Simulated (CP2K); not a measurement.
# AM1 run of IBr (iodine monobromide)

What is the energy change on altering one bond length of IBr (iodine monobromide) at AM1? 

The calculation is run with CP2K 2026.2.

18 further runs of the same task are left out: 13 that didn't finish, 5 set aside as unsound or not needed.

**The experiment to reproduce.**

From NIST CCCBDB, for the gas: dipole moment 0.74 D.

The runs below are set against these values where they give the same quantity.

**1. The structure to begin with**

IBr: 2 atoms, total charge 0, spin state singlet. SMILES: `BrI`. The shape is that of a PBE0-D4/def2-TZVP optimisation.

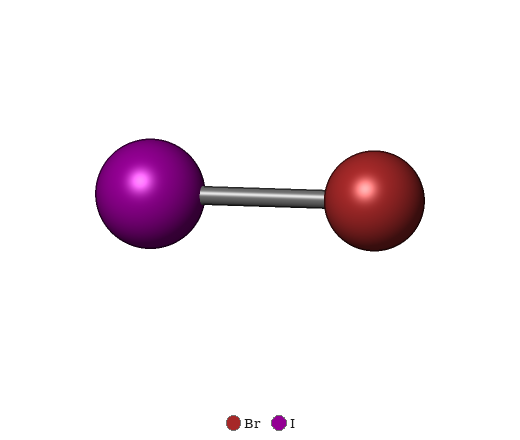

The structure, seen from a chosen angle (bromine red, iodine purple).

**2. The energy at AM1**

Input file molecule.xyz:

```xyz
2

Br     0.000000     0.000000    -0.002890
I      0.000000     0.000000     2.460860
```

Input file qs.inp:

```
&GLOBAL
   PROJECT qs
   RUN_TYPE ENERGY
   PRINT_LEVEL MEDIUM
&END

&FORCE_EVAL
   METHOD QS
   &DFT
      CHARGE 0
      MULTIPLICITY 1
      ! Quickstep
      &QS
         METHOD AM1
         EPS_DEFAULT 1.0E-10
         &SE
            &COULOMB
               CUTOFF [angstrom] 50
               RC_RANGE [angstrom] 0
            &END
            &EXCHANGE
               CUTOFF [angstrom] 50
               RC_RANGE [angstrom] 0
            &END
         &END
      &END
      ! isolated system
      &POISSON
         PERIODIC NONE
         POISSON_SOLVER ANALYTIC
      &END
      &SCF
         SCF_GUESS ATOMIC
         EPS_SCF 1.0E-06
         MAX_SCF 80
         ADDED_MOS 4
         &DIAGONALIZATION
            ALGORITHM STANDARD
         &END
         &MIXING
            METHOD DIRECT_P_MIXING
            ALPHA 0.4
         &END
      &END
      ! extra output
      &PRINT
         &MOMENTS
            PERIODIC F
            REFERENCE COM
            MAX_MOMENT 1
         &END
         &MO ON
            ENERGIES T
            OCCUPATION_NUMBERS T
            NDIGITS 6
            &EACH
               QS_SCF 0
            &END
            ADD_LAST NUMERIC
         &END
         &HIRSHFELD OFF
         &END
      &END
   &END
   &SUBSYS
      ! box in angstrom
      &CELL
         ABC [angstrom] 12 12 14.5
         PERIODIC NONE
      &END
      &TOPOLOGY
         COORD_FILE_NAME molecule.xyz
         COORD_FILE_FORMAT XYZ
         &CENTER_COORDINATES
         &END
      &END
   &END
&END
```

Command:

```sh
OMP_NUM_THREADS=1 cp2k.psmp -i qs.inp > qs.out 2>&1
```

Log:

```text
CP2K| version string:                                       CP2K version 2026.2
[...]
 GLOBAL| Method name                                                        CP2K
[...]
 GLOBAL| Run type                                                         ENERGY
[...]
 *** WARNING in qs_environment.F:2210 :: More added MOs requested than     ***
 *** available. The full set of unoccupied MOs will be used. Use           ***
 *** 'ADDED_MOS -1' to always use all available MOs and to get rid of this ***
[...]
                             - Atoms:                                          2
[...]
                             - Spherical basis functions:                      8
[...]
 Number of electrons:                                                         14
[...]
     1 P_Mix/Diag. 0.40E+00    0.0     0.97762890       -24.9961746498 -2.50E+01
[...]
    12 DIIS/Diag.  0.54E-10    0.0     0.00000004       -25.7648702155 -3.78E-09
  *** SCF run converged in    12 steps ***
  Core-core repulsion energy [eV]:                            269.11615606043324
  Core Hamiltonian energy [eV]:                             -1169.12817535710064
  Two-electron integral energy [eV]:                          397.82849169548479
  Electronic energy [eV]:                                    -970.21392950935831
  Total energy [eV]:                                         -701.09777344892507
  Atomic reference energy [eV]:                               701.44457221569712
  Heat of formation [kcal/mol]:                                 7.99737018281929
[...]
 SE_DIPOLE| Moment [Debye]         -0.00000000      -0.00000000      -0.62545476
 SE_DIPOLE| Derivative [a.u.]       0.00000000       0.00000000       0.00000000
 ENERGY| Total FORCE_EVAL ( QS ) energy [hartree]            -25.764870215522059
[...]
```

Run time: 0.47 s. Hardware: 1 thread of Arm Neoverse N1, shared host; peak memory 0.22 GiB.

**3. The distorted shape at the same level**

Input file molecule.xyz:

```xyz
2

Br     0.000000     0.000000    -2.959340
I      0.000000     0.000000     2.460860
```

Input file run.inp:

```
&GLOBAL
   PROJECT_NAME run
   RUN_TYPE ENERGY
   PRINT_LEVEL MEDIUM
&END GLOBAL

&FORCE_EVAL
   METHOD QS
   &DFT
      CHARGE 0
      MULTIPLICITY 1
      &QS
         METHOD AM1
         EPS_DEFAULT 1.0E-10
         &SE
            &COULOMB
               CUTOFF [angstrom] 50
               RC_RANGE [angstrom] 0
            &END COULOMB
            &EXCHANGE
               CUTOFF [angstrom] 50
               RC_RANGE [angstrom] 0
            &END EXCHANGE
         &END SE
      &END QS
      &POISSON
         PERIODIC NONE
         POISSON_SOLVER ANALYTIC
      &END POISSON
      &SCF
         SCF_GUESS ATOMIC
         EPS_SCF 1.0E-06
         MAX_SCF 40
         &OT ON
            MINIMIZER CG
            PRECONDITIONER FULL_SINGLE_INVERSE
         &END OT
         &OUTER_SCF
            EPS_SCF 1.0E-06
            MAX_SCF 10
         &END OUTER_SCF
      &END SCF
      &PRINT
         &MOMENTS
            PERIODIC F
            REFERENCE COM
            MAX_MOMENT 1
         &END MOMENTS
         &MO_CUBES
            NLUMO 3
            NHOMO -1
            WRITE_CUBE F
         &END MO_CUBES
         &HIRSHFELD OFF
         &END HIRSHFELD
      &END PRINT
   &END DFT
   &SUBSYS
      &CELL
         ABC [angstrom] 12 12 17.4
         PERIODIC NONE
      &END CELL
      &TOPOLOGY
         COORD_FILE_NAME molecule.xyz
         COORD_FILE_FORMAT XYZ
         &CENTER_COORDINATES
         &END CENTER_COORDINATES
      &END TOPOLOGY
   &END SUBSYS
&END FORCE_EVAL
```

Command:

```sh
OMP_NUM_THREADS=1 cp2k.psmp run.inp > run.out
```

Log:

```text
CP2K| version string:                                       CP2K version 2026.2
[...]
 GLOBAL| Method name                                                        CP2K
[...]
 GLOBAL| Run type                                                         ENERGY
[...]
                             - Atoms:                                          2
[...]
                             - Spherical basis functions:                      8
[...]
 Number of electrons:                                                         14
[...]
     1 OT CG       0.80E-01    0.0     0.51430434       -25.0627142945 -2.51E+01
[...]
     3 OT CG       0.71E-01    0.0     0.00000094       -25.5416277152 -1.39E-09
  *** SCF run converged in     3 steps ***
  Core-core repulsion energy [eV]:                            128.19214847261037
  Core Hamiltonian energy [eV]:                             -1163.37374887626106
  Two-electron integral energy [eV]:                          680.31712864599183
  Electronic energy [eV]:                                    -823.21518455326520
  Total energy [eV]:                                         -695.02303608065483
  Atomic reference energy [eV]:                               701.44457221569712
  Heat of formation [kcal/mol]:                               148.08415292908921
[...]
 SE_DIPOLE| Moment [Debye]         -0.00001578       0.00001367      -2.75830185
 SE_DIPOLE| Derivative [a.u.]       0.00000000       0.00000000       0.00000000
 *** WARNING in qs_scf_post_se.F:140 :: Printing of MO cube files not ***
 *** implemented for Semi-Empirical method.                           ***
 ENERGY| Total FORCE_EVAL ( QS ) energy [hartree]            -25.541627715240082
[...]
```

It took 1 s on 1 thread of Arm Neoverse N1, shared host; peak memory 0.22 GiB.

**4. Outcome**

Level: AM1.

```
                                                          quantity           value
                                         first shape: total energy    -25.76487 Eh
                                        first shape: dipole moment          0.63 D
                                          first shape: HOMO energy       -10.93 eV
                                          first shape: LUMO energy        -2.14 eV
                                        first shape: HOMO–LUMO gap         8.79 eV
                                    first shape: heat of formation    8.0 kcal/mol
                                     distorted shape: total energy    -25.54163 Eh
                                    distorted shape: dipole moment          2.76 D
                                distorted shape: heat of formation  148.1 kcal/mol
energy change with the Br1–I2 bond stretched from 2.464 to 5.420 Å        6.075 eV
```

One bond (distorted shape) is far stretched, which a spin-restricted single reference describes badly. With the Br1–I2 bond stretched from 2.464 to 5.420 Å the energy rises by 6.07 eV (586 kJ/mol). The first shape isn't relaxed at this level, so the change isn't measured from a minimum. A restricted reference can't describe the breaking bond well at this length. Experiment gives 0.74 D for the dipole moment (NIST CCCBDB), so the computed value is 0.11 D (15 %) too low.
